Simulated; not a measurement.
## The substitutional impurity Zr_Al in AlN (F-43m) at charge −1

One charge state (−1) of a substitutional impurity in AlN (F-43m), run in a cell of 54 host atoms with 1 Al taken out and 1 Zr put in.

Main program and level: unnamed code; plane-wave PAW DFT, r2SCAN; relaxation and single points of a defect supercell at fixed charge in a uniform background.

**1. Set-up**

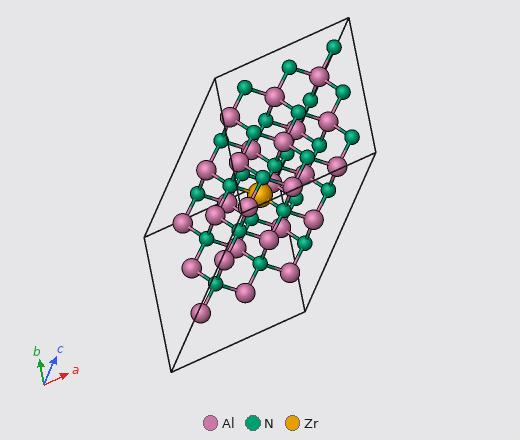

The cell as given, from a free direction (aluminium pink, nitrogen teal, zirconium orange).

The cell holds 54 atoms: 26 Al, 27 N and 1 Zr. Its edges and angles: a = 9.269 Å, b = 9.269 Å, c = 9.269 Å, α = 60.0°, β = 60.0°, γ = 60.0°. It derives from AlN (space group F-43m). Nearest the centre at fractional (0.333, 0.667, 0.667): Zr35 at 0.00 Å, N34 at 1.89 Å, N30 at 1.89 Å, N18 at 1.89 Å, N36 at 1.89 Å, Al23 at 3.09 Å, Al31 at 3.09 Å, Al5 at 3.09 Å. The cell carries charge −1.

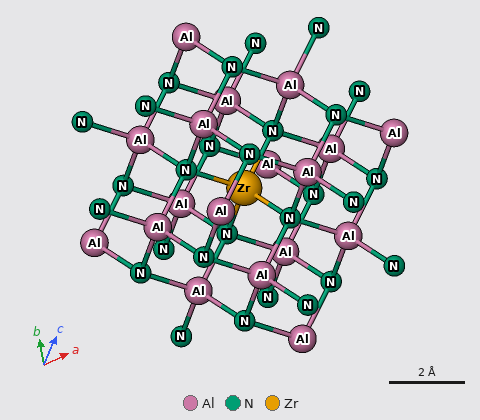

The atoms within 5 Å of the centre.

Structure file:

```xyz
54
Lattice="0.0000 6.5542 6.5542 6.5542 0.0000 6.5542 6.5542 6.5542 0.0000" Properties=species:S:1:pos:R:3 pbc="T T T"
Al    0.0000    0.0000    0.0000
N     1.0924    1.0924    1.0924
Al    2.1847    2.1847    0.0000
N     3.2771    3.2771    1.0924
Al    4.3695    4.3695    0.0000
N     5.4618    5.4618    1.0924
Al    2.1847    0.0000    2.1847
N     3.2771    1.0924    3.2771
Al    4.3695    2.1847    2.1847
N     5.4618    3.2771    3.2771
Al    6.5542    4.3695    2.1847
N     7.6466    5.4618    3.2771
Al    4.3695    0.0000    4.3695
N     5.4618    1.0924    5.4618
Al    6.5542    2.1847    4.3695
N     7.6466    3.2771    5.4618
Al    8.7389    4.3695    4.3695
N     9.8313    5.4618    5.4618
Al    0.0000    2.1847    2.1847
N     1.0924    3.2771    3.2771
Al    2.1847    4.3695    2.1847
N     3.2771    5.4618    3.2771
Al    4.3695    6.5542    2.1847
N     5.4618    7.6466    3.2771
Al    2.1847    2.1847    4.3695
N     3.2771    3.2771    5.4618
Al    4.3695    4.3695    4.3695
N     5.4618    5.4618    5.4618
Al    6.5542    6.5542    4.3695
N     7.6466    7.6466    5.4618
Al    4.3695    2.1847    6.5542
N     5.4618    3.2771    7.6466
Al    6.5542    4.3695    6.5542
N     7.6466    5.4618    7.6466
Zr    8.7389    6.5542    6.5542
N     9.8313    7.6466    7.6466
Al    0.0000    4.3695    4.3695
N     1.0924    5.4618    5.4618
Al    2.1847    6.5542    4.3695
N     3.2771    7.6466    5.4618
Al    4.3695    8.7389    4.3695
N     5.4618    9.8313    5.4618
Al    2.1847    4.3695    6.5542
N     3.2771    5.4618    7.6466
Al    4.3695    6.5542    6.5542
N     5.4618    7.6466    7.6466
Al    6.5542    8.7389    6.5542
N     7.6466    9.8313    7.6466
Al    4.3695    4.3695    8.7389
N     5.4618    5.4618    9.8313
Al    6.5542    6.5542    8.7389
N     7.6466    7.6466    9.8313
Al    8.7389    8.7389    8.7389
N     9.8313    9.8313    9.8313
```

Known beforehand: the electronic dielectric constant, 4.64, and the static one, 8.51, computed on the host (DFPT, PBEsol, on the r2SCAN cell), and a cell off the functional's own equilibrium shifts the ionic part.

The cell's shortest repeat is 9.3 Å.

**2. Geometry, r2SCAN**

Each atom starts 0.05 Å or so off its site in a random direction: a symmetric start keeps its symmetry, and would miss off-centre moves and Jahn–Teller distortions. Forces are taken at one point at (¼, ¼, ¼). The cell holds 1 electron more than the neutral one, with a uniform background that keeps it neutral on the whole.

qm1.relax/input.yaml reads:

```yaml
crystal:
  lattice:
    - [0.0, 2.18472995, 2.18472995]
    - [2.18472995, 0.0, 2.18472995]
    - [2.18472995, 2.18472995, 0.0]
  atoms:
    - { symbol: Al, position: [0.0, 0.0, 0.0] }
    - { symbol: "N", position: [0.25, 0.25, 0.25] }
  supercell: [3, 3, 3]
  defects: [{ substitution: { at: 34, symbol: Zr } }]
total_charge: -1
basis:
  ecutwfc: 500
  xc_grid: 2
hamiltonian:
  xc: r2scan
  pseudopotentials: { kind: paw, paw: { folder: soft_1 } }
kpoints:
  mp_grid: { grid: [1, 1, 1], shift: [0.25, 0.25, 0.25] }
scf:
  occupations: { method: fixed }
  max_iter: 80
output:
  forces: true
  charged_corrections: { epsilon: 4.64, static_epsilon: 8.51 }
relax:
  f_tol: 0.02
  max_steps: 80
  random_displacement: { amplitude: 0.05, seed: 5741 }
checkpoint:
  write: "../qm1.relax.run"
  compress: false
  write_wavefunctions: true
  write_every: 100000
```

Launch:

```bash
$ dft run input.yaml --threads 4 --pin off --max-ram 7536MiB --backend cpu --events-out ev --progress --plain --runs-dir out
```

Numbers of over 12 decimals in the logs are rounded to 6 here.

What it wrote:

```text
[... repeated set-up lines and file paths are left out, and long positions are rounded to six places ...]
Engine: dft, aarch64-unknown-linux-gnu
Pseudopotentials: kind: paw
Pseudopotential: Al, paw, valence charge 3, recommended cutoff 500 eV (meta_gga), soft_1/Al.paw
Pseudopotential: N, paw, valence charge 5, recommended cutoff 500 eV (meta_gga), soft_1/N.paw
Pseudopotential: Zr, paw, valence charge 12, recommended cutoff 500 eV (meta_gga), soft_1/Zr.paw
Functional definition: r2SCAN
  parameter k0 = 0.174
  parameter k1 = 0.065
  parameter a1 = 4.9479
  exchange = r2scan_x(k0 = k0, k1 = k1, a1 = a1)
  correlation = r2scan_c
Crystal: 54 atoms, lattice volume = 563.102 Å³
Basis set: ecut = 500 eV, 14331 PW (Γ), exchange–correlation on 144×144×144 points (8 copies of the dense FFT grid, shifted against one another)
Bands: 167, of which v1, the nominal top of the filled ones, is band 113 counted from 1 (112 counted from 0)
Symmetry: 1 space group operations
k-points: 1
Non-local potential: Al, projectors of the file, l = 0: 2, l = 1: 2, l = 2: 1
Non-local potential: N, projectors of the file, l = 0: 2, l = 1: 2, l = 2: 1
Non-local potential: Zr, projectors of the file, l = 0: 3, l = 1: 2, l = 2: 2, l = 3: 1
PAW form: soft (Blöchl's): semilocal exchange-correlation on the pseudo side does not see the compensation charge
PAW frozen core: Al, regenerated for the run's functional (the file was generated under x = pbe(κ = 0.804, μ = 0.219515), c = pbe(β = 0.066725))
PAW frozen core: N, regenerated for the run's functional (the file was generated under x = pbe(κ = 0.804, μ = 0.219515), c = pbe(β = 0.066725))
PAW frozen core: Zr, regenerated for the run's functional (the file was generated under x = pbe(κ = 0.804, μ = 0.219515), c = pbe(β = 0.066725))
PAW one-centre angular grid: Al, 302 points (default); XC on 160 Gauss nodes
PAW one-centre angular grid: N, 302 points (default); XC on 160 Gauss nodes
PAW one-centre angular grid: Zr, 590 points (default); XC on 160 Gauss nodes
Initial density: superposition of atomic densities (chi_scale 0.1, normalization cell, long waves kept (reshape's long-wave potential 0.22 eV rms))
Initial wavefunctions: pseudopotential atomic-orbital guess
Functional: x = r2scan, c = r2scan; τ floored in thin density (d = 2e-4 eV/Å³)
SCF iter   1: F=—  HF=-28730.966200 eV  |F-HF|=—  |Δ(HF+E_count)|=         —  Δρ=1.32e-1  dr2=1.39e2  dr2_τ=1.50e1  ethr=3.10e-3  ⟨swp⟩=5.0  Hψ=545  notcnv=0  defer=50
preconditioner: auto → Resta (q_TF=auto, 2.343 Å⁻¹)  ε∞=3.4  [insulator: Δε(μ)=0.084 eV  Ē_g=14.825 eV  n_scr=112 (ndim 8)  ℏωp=23.1 eV  f_vac=0.000  ε∞_Penn≈3.4]
SCF iter   2: F=—  HF=-28699.669318 eV  |F-HF|=—  |Δ(HF+E_count)|=    3.13e1  Δρ=4.77e-2  dr2=9.90e0  dr2_τ=2.86e0  ethr=3.10e-3  ⟨swp⟩=4.0  Hψ=309  notcnv=0  defer=51
SCF iter   3: F=—  HF=-28701.810709 eV  |F-HF|=—  |Δ(HF+E_count)|=    2.14e0  Δρ=2.54e-2  dr2=2.19e0  dr2_τ=1.74e-1  ethr=3.10e-3  ⟨swp⟩=2.0  Hψ=202  notcnv=0  defer=51
SCF iter   4: F=—  HF=-28702.272434 eV  |F-HF|=—  |Δ(HF+E_count)|=   4.62e-1  Δρ=9.09e-3  dr2=1.06e0  dr2_τ=5.81e-2  ethr=9.68e-4  ⟨swp⟩=2.0  Hψ=206  notcnv=0  defer=51
SCF iter   5: F=—  HF=-28702.145872 eV  |F-HF|=—  |Δ(HF+E_count)|=   1.27e-1  Δρ=1.83e-3  dr2=2.32e-2  dr2_τ=3.57e-3  ethr=4.70e-4  ⟨swp⟩=2.0  Hψ=177  notcnv=0  defer=52
SCF iter   6: F=—  HF=-28702.149663 eV  |F-HF|=—  |Δ(HF+E_count)|=   3.79e-3  Δρ=1.27e-3  dr2=1.69e-2  dr2_τ=3.47e-4  ethr=1.03e-5  ⟨swp⟩=3.0  Hψ=204  notcnv=0  defer=52
SCF iter   7: F=—  HF=-28702.151488 eV  |F-HF|=—  |Δ(HF+E_count)|=   1.82e-3  Δρ=1.25e-3  dr2=2.14e-2  dr2_τ=3.36e-4  ethr=7.49e-6  ⟨swp⟩=3.0  Hψ=237  notcnv=0  defer=52
SCF iter   8: F=—  HF=-28702.150348 eV  |F-HF|=—  |Δ(HF+E_count)|=   1.14e-3  Δρ=3.61e-4  dr2=1.44e-3  dr2_τ=4.49e-5  ethr=7.49e-6  ⟨swp⟩=2.0  Hψ=124  notcnv=0  defer=52
SCF iter   9: F=—  HF=-28702.150350 eV  |F-HF|=—  |Δ(HF+E_count)|=   2.36e-6  Δρ=4.07e-4  dr2=2.40e-3  dr2_τ=1.37e-5  ethr=6.37e-7  ⟨swp⟩=2.0  Hψ=168  notcnv=0  defer=49
SCF iter  10: F=—  HF=-28702.150278 eV  |F-HF|=—  |Δ(HF+E_count)|=   7.27e-5  Δρ=2.38e-4  dr2=7.88e-4  dr2_τ=3.22e-6  ethr=6.37e-7  ⟨swp⟩=1.0  Hψ=122  notcnv=0  defer=51
SCF iter  11: F=—  HF=-28702.150279 eV  |F-HF|=—  |Δ(HF+E_count)|=   9.67e-7  Δρ=1.54e-4  dr2=3.53e-4  dr2_τ=1.17e-6  ethr=3.49e-7  ⟨swp⟩=1.0  Hψ=122  notcnv=0  defer=52
SCF iter  12: F=—  HF=-28702.150269 eV  |F-HF|=—  |Δ(HF+E_count)|=   9.61e-6  Δρ=5.95e-5  dr2=5.08e-5  dr2_τ=2.22e-7  ethr=1.56e-7  ⟨swp⟩=1.0  Hψ=122  notcnv=0  defer=52
SCF iter  13: F=-28702.150267 eV  HF=-28702.150268 eV  |F-HF|=5.01e-7  |Δ(HF+E_count)|=   1.28e-6  Δρ=1.11e-5  dr2=1.13e-6  dr2_τ=4.50e-8  ethr=4.42e-9  ⟨swp⟩=3.0  Hψ=408  notcnv=0
SCF 1 converged in 13 iterations: F = -28702.150267 eV  dr2 = 1.13e-6
  greatest PAW one-centre occupation: 1.007 electrons in one spin orbital (limit 2), on the Zr atom at site 34 (counted from 0), in its partial waves of l = 0
relax step   1: F+E_penalty+E_count = -28702.15026727 eV  Δ(F+E_penalty+E_count) = +0.000e0 eV  max|allowed force component| = 4.090e0 eV/Å  Δτ_max = 0.0000 Å  (13 SCF iters, dr2 threshold 1.00e-5 eV, accepted)
[... the SCF cycles and remarks between the steps are left out from here to the last step ...]
relax step   2: F+E_penalty+E_count = -28705.02791603 eV  Δ(F+E_penalty+E_count) = -2.878e0 eV  max|allowed force component| = 1.392e0 eV/Å  Δτ_max = 0.1569 Å  (7 SCF iters, dr2 threshold 1.00e-4 eV, accepted)
relax step   3: F+E_penalty+E_count = -28705.72591972 eV  Δ(F+E_penalty+E_count) = -6.980e-1 eV  max|allowed force component| = 1.668e0 eV/Å  Δτ_max = 0.1905 Å  (6 SCF iters, dr2 threshold 1.00e-4 eV, accepted)
relax step   4: F+E_penalty+E_count = -28705.96978859 eV  Δ(F+E_penalty+E_count) = -2.439e-1 eV  max|allowed force component| = 4.839e-1 eV/Å  Δτ_max = 0.1215 Å  (6 SCF iters, dr2 threshold 1.00e-4 eV, accepted)
relax step   5: F+E_penalty+E_count = -28706.00275962 eV  Δ(F+E_penalty+E_count) = -3.297e-2 eV  max|allowed force component| = 1.139e-1 eV/Å  Δτ_max = 0.0229 Å  (5 SCF iters, dr2 threshold 1.97e-5 eV, accepted)
relax step   6: F+E_penalty+E_count = -28706.00807348 eV  Δ(F+E_penalty+E_count) = -5.314e-3 eV  max|allowed force component| = 7.645e-2 eV/Å  Δτ_max = 0.0112 Å  (5 SCF iters, dr2 threshold 8.11e-7 eV, accepted)
relax step   7: F+E_penalty+E_count = -28706.00433055 eV  Δ(F+E_penalty+E_count) = +3.743e-3 eV  max|allowed force component| = 2.356e-1 eV/Å  Δτ_max = 0.0175 Å  (7 SCF iters, rejected (line search))
relax step   8: F+E_penalty+E_count = -28706.01008488 eV  Δ(F+E_penalty+E_count) = -2.011e-3 eV  max|allowed force component| = 4.700e-2 eV/Å  Δτ_max = 0.0086 Å  (6 SCF iters, accepted)
relax step   9: F+E_penalty+E_count = -28706.01108598 eV  Δ(F+E_penalty+E_count) = -1.001e-3 eV  max|allowed force component| = 5.938e-2 eV/Å  Δτ_max = 0.0091 Å  (5 SCF iters, dr2 threshold 8.35e-7 eV, accepted)
relax step  10: F+E_penalty+E_count = -28706.00614616 eV  Δ(F+E_penalty+E_count) = +4.940e-3 eV  max|allowed force component| = 1.323e-1 eV/Å  Δτ_max = 0.0098 Å  (5 SCF iters, dr2 threshold 1.33e-6 eV, rejected (line search))
relax step  11: F+E_penalty+E_count = -28706.01162455 eV  Δ(F+E_penalty+E_count) = -5.386e-4 eV  max|allowed force component| = 3.877e-2 eV/Å  Δτ_max = 0.0047 Å  (6 SCF iters, accepted)
relax step  12: F+E_penalty+E_count = -28706.01272719 eV  Δ(F+E_penalty+E_count) = -1.103e-3 eV  max|allowed force component| = 1.559e-2 eV/Å  Δτ_max = 0.0221 Å  (6 SCF iters, dr2 threshold 6.41e-7 eV, accepted)
iter 1 solved again at ethr=1.17e-10 eV; its pass at ethr=3.10e-3 eV (dr2=2.64e-7 eV) is discarded
SCF iter   1: F=—  HF=-28706.012727 eV  |F-HF|=—  |Δ(HF+E_count)|=         —  Δρ=7.52e-6  dr2=2.63e-7  dr2_τ=4.97e-8  ethr=1.17e-10  ⟨swp⟩=1.0  Hψ=393  notcnv=0  defer=46
SCF iter   2: F=-28706.012727 eV  HF=-28706.012727 eV  |F-HF|=2.44e-8  |Δ(HF+E_count)|=   3.53e-9  Δρ=3.04e-6  dr2=3.78e-8  dr2_τ=8.19e-9  ethr=4.42e-11  ⟨swp⟩=2.0  Hψ=497  notcnv=0
SCF 13 converged in 2 iterations: F = -28706.012727 eV  dr2 = 3.78e-8
relax step  13: F+E_penalty+E_count = -28706.01272731 eV  Δ(F+E_penalty+E_count) = -1.162e-7 eV  max|allowed force component| = 1.565e-2 eV/Å  Δτ_max = 0.0000 Å  (2 SCF iters, accepted)
NSCF: frozen V_eff on 1 k-points
the band table was solved once a step of the walk had ended and its energy, with any forces and stress, was formed, with the checks that follow a solve (971 applications of the Hamiltonian). They found nothing against the state; [...]
iter 1 solved again at ethr=1.67e-11 eV; its pass at ethr=3.10e-3 eV (dr2=3.78e-8 eV) is discarded
SCF iter   1: F=—  HF=-28706.012727 eV  |F-HF|=—  |Δ(HF+E_count)|=         —  Δρ=3.04e-6  dr2=3.78e-8  dr2_τ=8.20e-9  ethr=1.67e-11  ⟨swp⟩=1.0  Hψ=467  notcnv=0
SCF iter   2: F=-28706.012727 eV  HF=-28706.012727 eV  |F-HF|=1.05e-8  |Δ(HF+E_count)|=   1.80e-8  Δρ=1.87e-6  dr2=1.54e-8  dr2_τ=5.92e-10  ethr=1.67e-11  ⟨swp⟩=3.0  Hψ=397  notcnv=0
SCF 14 converged in 2 iterations: F = -28706.012727 eV  dr2 = 1.54e-8
NSCF: frozen V_eff on 1 k-points
the band table was solved once a step of the walk had ended and its energy, with any forces and stress, was formed, with the checks that follow a solve (649 applications of the Hamiltonian). They found nothing against the state; [...]
SCF converged after 2 iterations
Free energy (F): -28706.012727 eV
Harris-Foulkes:  -28706.012727 eV  (|F-HF|=1.05e-8)
Internal energy: -28706.012727 eV  (E = F + TS)
E sigma→0 (E₀):  -28706.012727 eV
Fermi energy:    10.903687 eV
--- Per-component energies (eV) ---
  E_band       = 229.628016
  E_kinetic    = 4592.441458
  E_local      = -6580.464206  (includes V_loc(G=0)·N_el)
  E_nonlocal   = 1246.807659
  E_hartree    = 2462.163242
  E_xc         = -2727.911885
  E_vxc        = -3373.183820  (∫ρ·V_xc dr)
  E_paw        = -18844.882183  (= ΣΔE_a)
  E_vpaw       = -761.478971  (= ΣTr[D̂ρ^β])
  E_aug_tail   = -0.000105  (compensation charges beyond the density's cutoff)
  E_vtau       = 181.179573  (kinetic-family band-sum trace: ∫τ·v_τ [+ j·A + Jᵃ·Aᵃ] dr)
  E_ewald      = -8851.640906
  E_core_change = -2.525802  (= ΣΔE_core)
  E_smearing   = -0.000000  (= −TS)
  E_closure    = -0.000000  (closes the sum)
  E_deformation_potential = -17.670578  (in the stress; not in F)
  Σ components = -28706.012727   (vs F -28706.012727, Δ=0.00e0)
--- Forces (eV/Å), atoms counted from 1 ---
  atom   1  Al     0.00165282     0.00011680    -0.00237775
  atom   2  N     -0.00115274     0.00141610    -0.00081543
  [... 2 atoms left out ...]
  atom   5  Al     0.00457844    -0.00130116    -0.00017075
  [... 7 atoms left out ...]
  atom  13  Al     0.01165263    -0.00643834    -0.01491681
  [... 4 atoms left out ...]
  atom  18  N      0.00409165    -0.00666514    -0.00141400
  [... 4 atoms left out ...]
  atom  23  Al     0.00205724     0.00309622     0.00188343
  [... 6 atoms left out ...]
  atom  30  N     -0.01071777    -0.00040400    -0.00558945
  atom  31  Al    -0.00353731     0.00572223    -0.00308621
  [... 2 atoms left out ...]
  atom  34  N     -0.00610967     0.00507381     0.00381495
  atom  35  Zr     0.01301256    -0.00146224     0.00808065
  atom  36  N      0.00278359    -0.00981022     0.00015399
  [... 16 atoms left out ...]
  atom  53  Al    -0.00323138    -0.00661952    -0.01233732
  [... 1 atom left out ...]
  max |Σ_I F_I| component: 1.15e-2 eV/Å
--- Charged-cell corrections in eV (Makov–Payne, q = -1.000 e, ε = 8.510) ---
  F (periodic)     = -28706.012727  (uncorrected; the corrections below are reported, never added to it)
  E_corr1          = +0.295917  (monopole, q²α_M/2εL)
  F Makov-Payne    = -28705.716811  (F + E_corr1; no measured alignment; for a localised charge, not one spread in a band: unchecked)
  no potential alignment in this run, which stands beside a crystal: run the host's input off dft write-host-input, and read the two finished runs by dft place-levels (neither reads a slab, a wire or a sheet, whose cell leaves a vacuum)
--- Band table (eV) ---
  k-point 0: bands = ["-40.5179", "-18.3812", "-18.2624", "-17.8998", [... 159 left out ...] "18.4819", "18.5319", "18.6288", "18.7639"]
--- Relaxed structure (13 steps of the walk, 11 accepted, 0 SCFs on fresh bases) ---
  F+E_penalty+E_count = -28706.01272731 eV   max|allowed force component| = 1.565e-2 eV/Å
  atoms:
    - { symbol: Al, position: [-0.002775, 0.001021, 0.003135] }
    - { symbol: N, position: [0.083467, 0.084640, 0.082554] }
    [... 2 atoms left out ...]
    - { symbol: Al, position: [-0.002688, 0.004659, 0.663574] }
    [... 7 atoms left out ...]
    - { symbol: Al, position: [0.023662, 0.660225, -0.009447] }
    [... 4 atoms left out ...]
    - { symbol: N, position: [0.065135, 0.763899, 0.743719] }
    [... 4 atoms left out ...]
    - { symbol: Al, position: [0.333906, 0.004479, 0.666743] }
    [... 6 atoms left out ...]
    - { symbol: N, position: [0.432186, 0.388154, 0.754006] }
    - { symbol: Al, position: [0.323495, 0.660280, 0.000676] }
    [... 2 atoms left out ...]
    - { symbol: N, position: [0.416616, 0.762515, 0.392421] }
    - { symbol: Zr, position: [0.341682, 0.653734, 0.682152] }
    - { symbol: N, position: [0.430661, 0.760435, 0.752762] }
    [... 16 atoms left out ...]
    - { symbol: Al, position: [0.673927, 0.667545, 0.665537] }
    [... 1 atom left out ...]
```

The job ended after 85 s (4 threads of Arm Neoverse V2, shared host; peak memory 1.2 GiB; 5.2 min of CPU time).

The steps of the relaxation:

| step | energy less that of the first step (eV) | largest force component (eV/Å) |
| --- | --- | --- |
| 1 | 0.0000 | 4.0900 |
| 2 | -2.8776 | 1.3918 |
| 3 | -3.5757 | 1.6680 |
| 4 | -3.8195 | 0.4839 |
| 5 | -3.8525 | 0.1139 |
| 6 | -3.8578 | 0.0765 |
| 7 | -3.8541 | 0.2356 |
| 8 | -3.8598 | 0.0470 |
| 9 | -3.8608 | 0.0594 |
| 10 | -3.8559 | 0.1323 |
| 11 | -3.8614 | 0.0388 |
| 12 | -3.8625 | 0.0156 |
| 13 | -3.8625 | 0.0157 |

Relaxation steps 7, 10 were tried and not accepted.

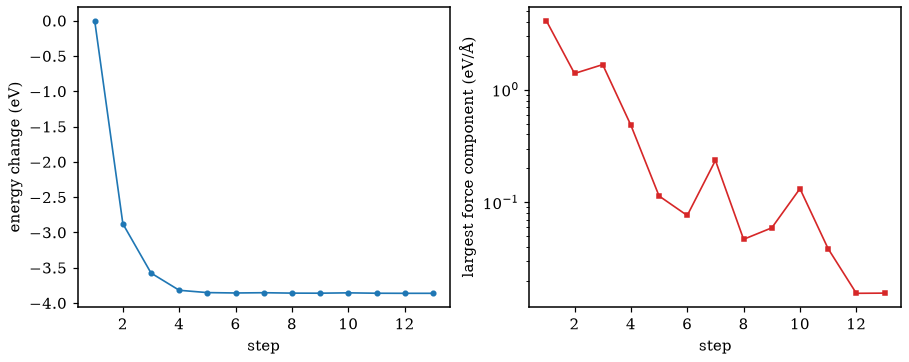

Energy and largest force along the relaxation.

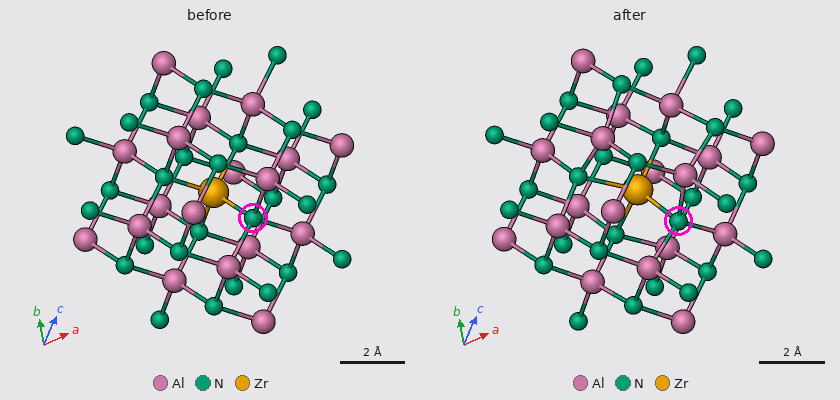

Before and after: the atoms that start within 5 Å of the centre. N30, which moves most, is ringed if it is among them.

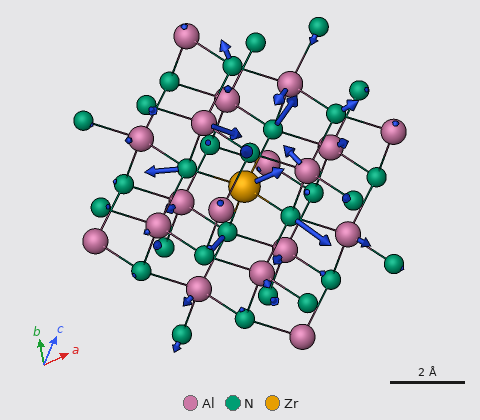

Displacements in the relaxation from the typed sites near the centre, exaggerated, the mean shift taken out; the longest in the cell stands for 0.23 Å.

The atoms that moved most (Å, from the sites as typed, ahead of the random displacement, the mean shift of all atoms taken out):

| atom | dx | dy | dz | length |
| --- | --- | --- | --- | --- |
| N30 | -0.164 | 0.132 | -0.089 | 0.229 |
| N36 | 0.083 | 0.114 | 0.156 | 0.210 |
| N34 | -0.081 | -0.156 | 0.078 | 0.192 |
| Al13 | -0.108 | 0.097 | 0.109 | 0.182 |
| N18 | 0.046 | -0.157 | -0.032 | 0.166 |
| Zr35 | 0.013 | 0.160 | -0.034 | 0.164 |
| Al31 | -0.041 | -0.056 | -0.110 | 0.130 |
| Al25 | 0.108 | -0.053 | 0.037 | 0.126 |

The largest force component ends at 0.0156 eV/Å, within the tolerance of 0.02 eV/Å. The energy fell by 3.86 eV, counted from the randomly displaced start.

Neighbours of Zr35 at the end:

| atom | distance (Å) |
| --- | --- |
| N30 | 2.015 |
| N36 | 2.022 |
| N18 | 2.107 |
| N34 | 2.200 |
| Al25 | 2.893 |
| Al31 | 2.902 |
| Al13 | 2.904 |
| Al47 | 3.063 |
| Al53 | 3.070 |

(Continued in part 2 of 2.)

[Logs are printed without paths, hosts, clocks, repeated set-up lines and the standing remarks that a program may print on its own settings, such as how far it seeks lower states.]

[Hosts, paths, dates, database ids (printed as entryN), source tags and the programs' standing remarks are cut or masked in the printed files.]

[A defect's name tells the site on which it was built; relaxed atoms can leave that site.]

[For some hosts the program warned that the k-mesh of the response run may be too coarse for force constants and the static dielectric constant; such warnings are not shown here.]
